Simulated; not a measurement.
# Neighbours in Sn, shell by shell

Sn (space group I4/mmm, No. 139), with a = 3.510 Å and c = 4.284 Å. This is the relaxed structure, by PBEsol.

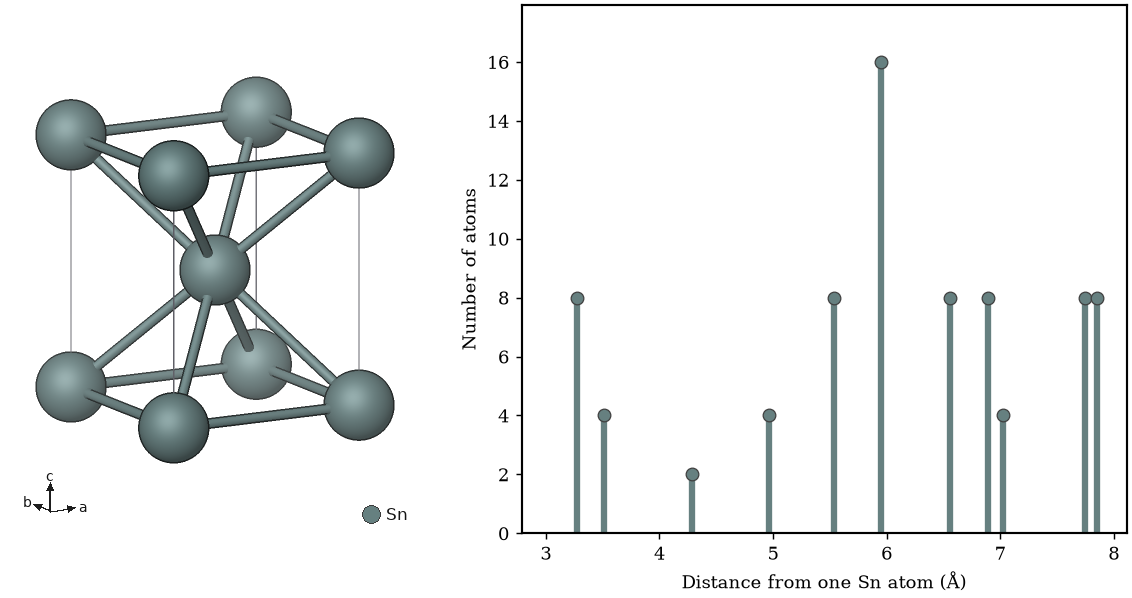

Counting outward from one Sn, the atoms come in shells: 8 Sn at 3.28 Å, 4 Sn at 3.51 Å, 2 Sn at 4.28 Å and 4 Sn at 4.96 Å. These are the distances at which a pair distribution function of the crystal peaks.

| distance (Å) | element | atoms |
| --- | --- | --- |
| 3.279 | Sn | 8 |
| 3.510 | Sn | 4 |
| 4.284 | Sn | 2 |
| 4.964 | Sn | 4 |
| 5.538 | Sn | 8 |
| 5.949 | Sn | 16 |
| 6.557 | Sn | 8 |
| 6.889 | Sn | 8 |
| 7.021 | Sn | 4 |
| 7.748 | Sn | 8 |
| 7.849 | Sn | 8 |

Sn normally takes another structure (I4₁/amd).

The underlying crystal structure is not the ambient form of Sn, or its cell was measured under non-ambient conditions.

The run (cell relaxation, PBEsol, Sn, 1 atom, k-mesh 16×16×16, cutoff 420 eV) took 13 s on 4 threads of Arm Neoverse V2, shared host.
